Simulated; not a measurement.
# Electronic density of states of CsPbCl₃

CsPbCl₃ in the cubic space group Pm3̄m; a = 5.605 Å. Computed with PBE and spin–orbit coupling (a plane-wave cutoff of 420 eV and 6 × 6 × 6 k-points); the density of states was taken on 8 × 8 × 8 k-points. The curves are smoothed (Gaussian, σ = 0.24 eV). Zero is the top of the valence band. Much of the empty weight without a curve is what the projection leaves unassigned; part of that should be Cs 5d, which it lacks.

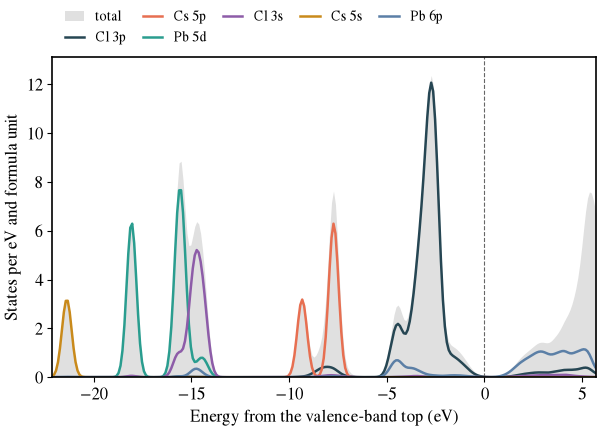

## Exercises

1. Which shell gives the states near −21.4 eV, and how many electrons per formula unit do they hold?
2. What are the lowest empty states made of?
3. Where in the plot is the highest peak of filled states, and what makes it?

## Answers

1. Cs 5s alone; 2 electrons.
2. Mainly Pb 6p (76 %) with Cl 3p (13 %), counted over 1.5 eV from the edge.
3. Near −2.7 eV; almost purely Cl 3p (98 %).

PBE puts filled localised shells such as Pb 5d too high; measured ones lie deeper as a rule. PBE as a rule gives too small a gap.

Run time: 81 s on 4 threads of Intel Xeon Platinum 8375C at 2.90GHz (Ice Lake), shared host (SCF, bands and DOS, PBE, spin-orbit, CsPbCl3, 5 atoms, k-mesh 6×6×6, cutoff 420 eV, dense mesh 8×8×8).
